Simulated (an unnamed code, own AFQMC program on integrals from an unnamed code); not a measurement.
# TiC₂H₆ClO₂ (doublet): AFQMC on the coupled-cluster ladder as a fragment species, def2-SVP

How near does AFQMC come to the top of the ladder for TiC₂H₆ClO₂ (doublet)?

Computed with the unnamed code, Gaussian basis, and an in-house AFQMC program on its integrals; all values are calculated. Level: def2-SVP, frozen cores.

To be run: PBE (unrestricted); CCSD(T) on UHF; r2SCAN (unrestricted); PBE0 (unrestricted); B3LYP (unrestricted); wB97M-V (unrestricted); B2PLYP (unrestricted); Phaseless AFQMC, CISD trial on UHF.

9 further runs of the same task are left out: 2 that didn't finish, 7 set aside as unsound or not needed.

### Step 1. What is computed

The geometry is a PBE0/def2-SVP stationary point (not a proven minimum).

12 atoms, charge 0, spin multiplicity 2.

Atoms are counted from 1 here; the program's logs count them from 0.

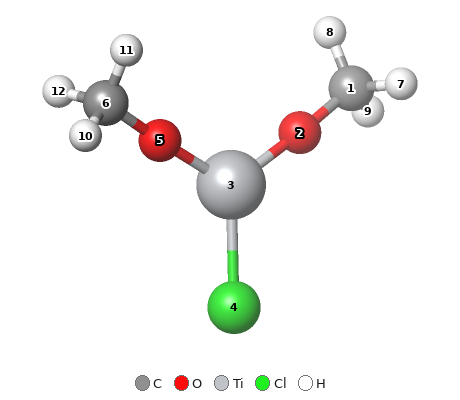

The structure; carbon grey, oxygen red, titanium light grey, chlorine green, hydrogen white; atoms are numbered from 1 in the order of the file.

### Step 2. PBE (unrestricted)

in.yaml

```yaml
crystal:
  periodic: [false, false, false]
  atoms:
    - {symbol: C, position_ang: [0.116635, -2.580833, 1.298889]}
    - {symbol: O, position_ang: [-0.295164, -1.586854, 0.429660]}
    - {symbol: Ti, position_ang: [-0.737385, -0.271464, -0.661004]}
    - {symbol: Cl, position_ang: [-2.554854, -0.454339, -1.957314]}
    - {symbol: O, position_ang: [0.252289, 1.187901, -0.733930]}
    - {symbol: C, position_ang: [1.058773, 2.311567, -0.745212]}
    - {symbol: H, position_ang: [-0.451014, -2.533027, 2.244646]}
    - {symbol: H, position_ang: [1.189691, -2.479868, 1.539277]}
    - {symbol: H, position_ang: [-0.044100, -3.579688, 0.856944]}
    - {symbol: H, position_ang: [0.470986, 3.214319, -0.986847]}
    - {symbol: H, position_ang: [1.538257, 2.466155, 0.237409]}
    - {symbol: H, position_ang: [1.856586, 2.213031, -1.502018]}
basis:
  gaussian: {orbitals: def2-SVP}
magnetization: {spin_polarized: true, initial_magnetization: 1}
hamiltonian: {xc: {name: PBE}}
output: {orbitals: {seedname: orbitals}}
```

Started as:

```console
$ dft run in.yaml --threads 1 --pin off --events-out ev --progress --plain --max-ram 8192MiB --backend cpu
```

What it wrote:

```text
Functional definition: PBE
  name "PBE"
  cite "Perdew, Burke & Ernzerhof, Phys. Rev. Lett. 77, 3865 (1996) doi:10.1103/PhysRevLett.77.3865"
  parent pbe
  parameter kappa = 0.804
  parameter beta = 0.06672455060314922
  exchange = pbe_x(kappa = kappa, mu = beta*pi^2/3)
  correlation = pbe_c(beta = beta)
1525 factors; their error is unknown
mean field evaluation 1: about -41865.2259 eV, gradient 5.5e1 eV
mean field evaluation 2: about -41608.2521 eV, gradient 2.6e2 eV
mean field evaluation 4: about -41846.8542 eV, gradient 9.1e1 eV
mean field evaluation 8: about -41878.1157 eV, gradient 5.6e-3 eV
mean field evaluation 16: about -41877.6396 eV, gradient 3.9e0 eV
mean field -41878.11566420 eV, -1538.9923646530 hartree, gradient 2.4e-5 eV, S^2 0.754502; 3 other end points of the search recorded, 0 dependent functions left out
reference -41878.11574615 eV, -1538.9923676645 hartree; 37, 36 occupied and 98, 99 virtual orbitals, 1525 factors
Total energy: -41878.11574615 eV, -1538.9923676645 hartree
```

Run time: 12 s. Hardware: 1 thread of AMD EPYC 7R13 (Zen 3), shared host; peak memory 3.2 GiB.

From the report: ⟨S²⟩ of the determinant 0.755 (pure doublet: 0.75).

### Step 3. CCSD(T) on UHF

Edit in.yaml of step 2 so:

```diff
@@ -18,3 +18,2 @@
 magnetization: {spin_polarized: true, initial_magnetization: 1}
-hamiltonian: {xc: {name: PBE}}
-output: {orbitals: {seedname: orbitals}}
+correlation: {method: ccsd_t, electrons: outside_noble_gas, hamiltonian_folder: ham}
```

Started as:

```console
$ dft run in.yaml --threads 1 --pin off --events-out ev --progress --plain --max-ram 24576MiB --backend cuda --devices 0, --max-vram 18GiB
```

What it wrote, cut to the lines that bear on the results:

```text
Functional definition: HF
  name "HF"
  cite "Fock, Z. Phys. 61, 126 (1930) doi:10.1007/BF01340294"
  parent pbe
[...]
1370 factors; integrals over basis functions are off by at most 1.2e-3 eV
[...]
mean field -41813.62883177 eV, -1536.6225172720 hartree, gradient 4.5e-6 eV, S^2 0.755182; 10 other end points of the search recorded, 0 dependent functions left out
determinant -41813.62883177 eV, -1536.6225172720 hartree, with singles and doubles -41838.65131080 eV, -1537.5420764156 hartree
determinant -41813.25810367 eV, -1536.6088932657 hartree, with singles and doubles -41838.07573218 eV, -1537.5209242913 hartree
determinant -41812.73387375 eV, -1536.5896281712 hartree, with singles and doubles -41837.51562965 eV, -1537.5003409031 hartree
determinant -41811.40379431 eV, -1536.5407486537 hartree, with singles and doubles -41836.33909829 eV, -1537.4571041730 hartree
determinant -41811.39882892 eV, -1536.5405661789 hartree, with singles and doubles -41836.25886263 eV, -1537.4541555668 hartree
18 core orbitals not correlated: weight in the atoms' cores, before any rotation towards them, 0.985 or more for the frozen orbitals, at most 0.010 for the correlated occupied ones
reference -41813.62883177 eV, -1536.6225172720 hartree; 19, 18 occupied and 98, 99 virtual orbitals, 1370 factors
second order -23.62577837 eV of doubles, -0.00000000 eV of singles
cycle   1  -25.02603139 eV  change   -3.6e-3 eV  update   3.1e-3
[...]
cycle  10  -25.02856975 eV  change   -1.9e-5 eV  update   6.7e-6
perturbative correction -0.80380367 eV, -0.0295392399 hartree
Total energy: -41839.46120518 eV, -1537.5718394851 hartree
```

It took 24 s on 1 × NVIDIA H100 80GB HBM3 with 1 thread of AMD EPYC 7R13 (Zen 3), shared host; peak host memory 3.2 GiB.

From the report: ⟨S²⟩ of the determinant 0.755 (pure doublet: 0.75); correlation -25.8324 eV; T1 0.023; largest double amplitude 0.03.

This run also writes the integrals to the folder ham.

### Step 4. r2SCAN (unrestricted)

Edit in.yaml of step 3 so:

```diff
@@ -18,2 +18,2 @@
 magnetization: {spin_polarized: true, initial_magnetization: 1}
-correlation: {method: ccsd_t, electrons: outside_noble_gas, hamiltonian_folder: ham}
+hamiltonian: {xc: {name: r2SCAN}}
```

Started as:

```console
$ dft run in.yaml --threads 1 --pin off --events-out ev --progress --plain --max-ram 8192MiB --backend cpu
```

What it wrote, cut to the lines that bear on the results:

```text
Functional definition: r2SCAN
  name "r2SCAN"
  cite "Furness, Kaplan, Ning, Perdew & Sun, J. Phys. Chem. Lett. 11, 8208 (2020) doi:10.1021/acs.jpclett.0c02405"
  cite "Furness, Kaplan, Ning, Perdew & Sun, J. Phys. Chem. Lett. 11, 9248 (2020) doi:10.1021/acs.jpclett.0c03077"
  parent r2scan
[...]
1525 factors; their error is unknown
[...]
mean field -41891.76018038 eV, -1539.4937913740 hartree, gradient 1.9e-5 eV, S^2 0.755841; 4 other end points of the search recorded, 0 dependent functions left out
reference -41891.76021432 eV, -1539.4937926215 hartree; 37, 36 occupied and 98, 99 virtual orbitals, 1525 factors
Total energy: -41891.76021432 eV, -1539.4937926215 hartree
```

Wall time 26 s (1 thread of AMD EPYC 7R13 (Zen 3), shared host); peak memory 3.2 GiB.

From the report: ⟨S²⟩ of the determinant 0.756 (pure doublet: 0.75).

### Step 5. PBE0 (unrestricted)

Edit in.yaml of step 4 so:

```diff
@@ -18,2 +18,3 @@
 magnetization: {spin_polarized: true, initial_magnetization: 1}
-hamiltonian: {xc: {name: r2SCAN}}
+hamiltonian: {xc: {name: PBE0}}
+output: {orbitals: {seedname: orbitals}}
```

Same command.

What it wrote, cut to the lines that bear on the results:

```text
Functional definition: PBE0
  name "PBE0"
  cite "Adamo & Barone, J. Chem. Phys. 110, 6158 (1999) doi:10.1063/1.478522"
  cite "Perdew, Burke & Ernzerhof, Phys. Rev. Lett. 77, 3865 (1996) doi:10.1103/PhysRevLett.77.3865"
  parent pbe
[...]
1370 factors; integrals over basis functions are off by at most 1.2e-3 eV
[...]
mean field -41879.86665150 eV, -1539.0567122494 hartree, gradient 2.9e-5 eV, S^2 0.754723; 4 other end points of the search recorded, 0 dependent functions left out
reference -41879.86670990 eV, -1539.0567143956 hartree; 37, 36 occupied and 98, 99 virtual orbitals, 1370 factors
Total energy: -41879.86670990 eV, -1539.0567143956 hartree
```

Wall time 23 s (1 thread of AMD EPYC 7R13 (Zen 3), shared host); peak memory 3.2 GiB.

From the report: ⟨S²⟩ of the determinant 0.755 (pure doublet: 0.75).

### Step 6. B3LYP (unrestricted)

Edit in.yaml of step 5 so:

```diff
@@ -18,3 +18,2 @@
 magnetization: {spin_polarized: true, initial_magnetization: 1}
-hamiltonian: {xc: {name: PBE0}}
-output: {orbitals: {seedname: orbitals}}
+hamiltonian: {xc: {name: B3LYP}}
```

The command is unchanged.

What it wrote, cut to the lines that bear on the results:

```text
Functional definition: B3LYP
  name "B3LYP"
  cite "Stephens, Devlin, Chabalowski & Frisch, J. Phys. Chem. 98, 11623 (1994) doi:10.1021/j100096a001"
  cite "Becke, Phys. Rev. A 38, 3098 (1988) doi:10.1103/PhysRevA.38.3098"
  cite "Lee, Yang & Parr, Phys. Rev. B 37, 785 (1988) doi:10.1103/PhysRevB.37.785"
  cite "Vosko, Wilk & Nusair, Can. J. Phys. 58, 1200 (1980) doi:10.1139/p80-159"
[...]
1370 factors; integrals over basis functions are off by at most 1.2e-3 eV
[...]
mean field -41897.43169055 eV, -1539.7022155285 hartree, gradient 3.8e-5 eV, S^2 0.753387; 4 other end points of the search recorded, 0 dependent functions left out
reference -41897.43203065 eV, -1539.7022280269 hartree; 37, 36 occupied and 98, 99 virtual orbitals, 1370 factors
Total energy: -41897.43203065 eV, -1539.7022280269 hartree
```

It took 19 s on 1 thread of AMD EPYC 7R13 (Zen 3), shared host; peak memory 3.2 GiB.

From the report: ⟨S²⟩ of the determinant 0.753 (pure doublet: 0.75).

### Step 7. wB97M-V (unrestricted)

Edit in.yaml of step 6 so:

```diff
@@ -18,2 +18,3 @@
 magnetization: {spin_polarized: true, initial_magnetization: 1}
-hamiltonian: {xc: {name: B3LYP}}
+hamiltonian: {xc: {name: wB97M-V}}
+output: {orbitals: {seedname: orbitals}}
```

Launched as before.

What it wrote, cut to the lines that bear on the results:

```text
Functional definition: wB97M-V
  name "wB97M-V"
  cite "Mardirossian & Head-Gordon, J. Chem. Phys. 144, 214110 (2016) doi:10.1063/1.4952647"
  cite "Becke, J. Chem. Phys. 107, 8554 (1997) doi:10.1063/1.475007"
  cite "Vydrov & Van Voorhis, J. Chem. Phys. 133, 244103 (2010) doi:10.1063/1.3521275"
  # Of w^i u^j: cxij and so on, Table III.
[...]
  gx(w, u) = 1 - cx + cx01*u + cx10*w
  gss(w, u) = css00 + css04*u^4 + css10*w + css20*w^2 + css43*w^4*u^3
  gos(w, u) = cos00 + cos10*w + (cos20 + cos21*u)*w^2 + (cos60 + cos61*u)*w^6
[...]
      + integral(e_c_pw_mod_opposite_spin*gos(b97_w_opposite, b97_u_opposite)) + vv10(b, c)
1370 factors; integrals over basis functions are off by at most 1.2e-3 eV
313 factors; integrals over basis functions are off by at most 9.7e-5 eV
[...]
mean field -41891.56621759 eV, -1539.4866633730 hartree, gradient 1.7e-5 eV, S^2 0.752266; 4 other end points of the search recorded, 0 dependent functions left out
reference -41891.56631098 eV, -1539.4866668051 hartree; 37, 36 occupied and 98, 99 virtual orbitals, 1370 factors
Total energy: -41891.56631098 eV, -1539.4866668051 hartree
```

It took 83 s on 1 thread of AMD EPYC 7R13 (Zen 3), shared host; peak memory 3.2 GiB.

From the report: ⟨S²⟩ of the determinant 0.752 (pure doublet: 0.75).

### Step 8. B2PLYP (unrestricted)

Edit in.yaml of step 7 so:

```diff
@@ -18,3 +18,3 @@
 magnetization: {spin_polarized: true, initial_magnetization: 1}
-hamiltonian: {xc: {name: wB97M-V}}
-output: {orbitals: {seedname: orbitals}}
+hamiltonian: {xc: {name: B2PLYP}}
+correlation: {electrons: outside_noble_gas}
```

Launched as before.

What it wrote, cut to the lines that bear on the results:

```text
Functional definition: B2PLYP
  name "B2PLYP"
  cite "Grimme, J. Chem. Phys. 124, 034108 (2006) doi:10.1063/1.2148954"
  cite "Becke, Phys. Rev. A 38, 3098 (1988) doi:10.1103/PhysRevA.38.3098"
  cite "Lee, Yang & Parr, Phys. Rev. B 37, 785 (1988) doi:10.1103/PhysRevB.37.785"
[...]
1370 factors; integrals over basis functions are off by at most 1.2e-3 eV
[...]
mean field -41871.24286767 eV, -1538.7397940393 hartree, gradient 6.8e-6 eV, S^2 0.753909; 5 other end points of the search recorded, 0 dependent functions left out
18 core orbitals not correlated: weight in the atoms' cores, before any rotation towards them, 0.988 or more for the frozen orbitals, at most 0.008 for the correlated occupied ones
reference -41871.24308574 eV, -1538.7398020530 hartree; 19, 18 occupied and 98, 99 virtual orbitals, 1370 factors
second order -29.94321454 eV of doubles, -0.00000000 eV of singles
Total energy: -41879.32775367 eV, -1539.0369081193 hartree
```

Run time: 34 s. Hardware: 1 thread of AMD EPYC 7R13 (Zen 3), shared host; peak memory 3.2 GiB.

From the report: ⟨S²⟩ of the determinant 0.754 (pure doublet: 0.75).

### Step 9. Phaseless AFQMC, CISD trial on UHF

It reads the integrals that the CCSD(T) run on this determinant wrote.

Started as:

```console
$ afqmc ham --method phaseless --trial cisd --walkers 500 --populations 10 --least-time 60 --time-step 0.005 --steps-per-block 50 --equilibration-blocks 40 --max-blocks 4000 --target-error 0.00036 --factor-cut 1e-05 --start spin_pure --seed 8647 --release-times 0.2,0.4,0.6 --release-step 0.02 --release-every 5 --taylor-order 6
```

What it wrote:

```text
orbitals 117  electrons 19 18  factors 1019 of 1370
reference energy -1536.62251727 Eh
CCSD correlation -0.91978360 Eh in 17 cycles, weight of the determinant in the CISD state 0.7323
energy of the start -1537.542198 Eh
 block  time / (1/Eh)  mean weight  energy / Eh
     1     0.250  0.9985  -1537.497391
     2     0.500  1.0006  -1537.522204
     3     0.750  0.9992  -1537.543927
     4     1.000  0.9987  -1537.552630
     5     1.250  0.9997  -1537.553966
     6     1.500  0.9997  -1537.565657
     7     1.750  0.9991  -1537.559918
     8     2.000  0.9999  -1537.574184
     9     2.250  1.0002  -1537.581015
    10     2.500  0.9980  -1537.573200
    13     3.250  1.0002  -1537.575352
    19     4.750  0.9988  -1537.577087
    25     6.250  1.0009  -1537.573095
    31     7.750  0.9988  -1537.570162
    37     9.250  0.9997  -1537.576409
    43    10.750  0.9999  -1537.578654
    49    12.250  0.9984  -1537.570598
    55    13.750  1.0000  -1537.592888
    61    15.250  1.0000  -1537.574603
    67    16.750  0.9998  -1537.583180
    73    18.250  1.0016  -1537.564841
    79    19.750  0.9986  -1537.577488
    85    21.250  1.0009  -1537.592109
    91    22.750  0.9998  -1537.570527
    97    24.250  1.0011  -1537.574807
   103    25.750  1.0013  -1537.576882
   109    27.250  0.9999  -1537.584977
   115    28.750  1.0004  -1537.583853
   121    30.250  1.0001  -1537.575734
   127    31.750  0.9985  -1537.563471
   133    33.250  0.9980  -1537.583175
   139    34.750  1.0019  -1537.586868
   145    36.250  0.9999  -1537.568027
   151    37.750  0.9998  -1537.572679
   157    39.250  1.0004  -1537.568719
   163    40.750  0.9989  -1537.576130
   169    42.250  1.0000  -1537.573039
   175    43.750  0.9992  -1537.580065
   181    45.250  0.9986  -1537.562006
   187    46.750  1.0018  -1537.580475
   193    48.250  0.9996  -1537.573720
   199    49.750  0.9988  -1537.582358
   205    51.250  1.0018  -1537.570418
   211    52.750  0.9991  -1537.584601
   217    54.250  1.0003  -1537.570377
   223    55.750  1.0008  -1537.577941
   229    57.250  1.0005  -1537.573050
   235    58.750  1.0014  -1537.574708
   241    60.250  1.0015  -1537.583524
   247    61.750  0.9991  -1537.585117
   253    63.250  1.0010  -1537.569611
   259    64.750  1.0004  -1537.576433
   265    66.250  1.0011  -1537.597915
   271    67.750  1.0021  -1537.568927
error from the spread of 10 populations
released: time / (1/Eh)  energy / Eh  error  mean overlap
  0.20  -1537.577138  0.001303  0.9946
  0.40  -1537.576352  0.001248  0.9933
  0.60  -1537.578849  0.001308  0.9743
energy -1537.576706 +/- 0.000756 Eh
```

Energy -41839.5936 ± 0.0206 eV. Caveats: constraint bias not in the error; error above the target.

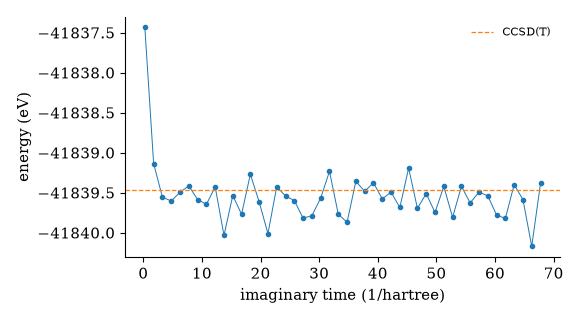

Block energies along the walk.

### Step 10. All levels side by side

On the UHF determinant, counted from CCSD(T) (a yardstick, not exact):

```tsv
level	energy (eV)	from CCSD(T) (meV)	statistical error (meV)
HF	-41813.6288	+25832.4	
MP2	-41837.2546	+2206.6	
CCSD	-41838.6574	+803.8	
CCSD(T)	-41839.4612	0.0	
Phaseless AFQMC, CISD trial, step 0.005, 500 walkers	-41839.5936	-132.4	20.6
```

The functionals' totals stand on their own zeros and serve differences with other points: PBE -41878.116 eV; r2SCAN -41891.760 eV; PBE0 -41879.867 eV; B3LYP -41897.432 eV; wB97M-V -41891.566 eV; B2PLYP -41879.328 eV.

### Step 11. Results

| quantity | value |
| --- | --- |
| Phaseless AFQMC, CISD trial on UHF from CCSD(T) | -132.4 ± 20.6 meV |

In words: On UHF the phaseless walk with the CISD trial lies -132.4 meV from CCSD(T), 6 times its error bar. Error bars are statistical and leave out the constraint, the time step and what remains of the start.
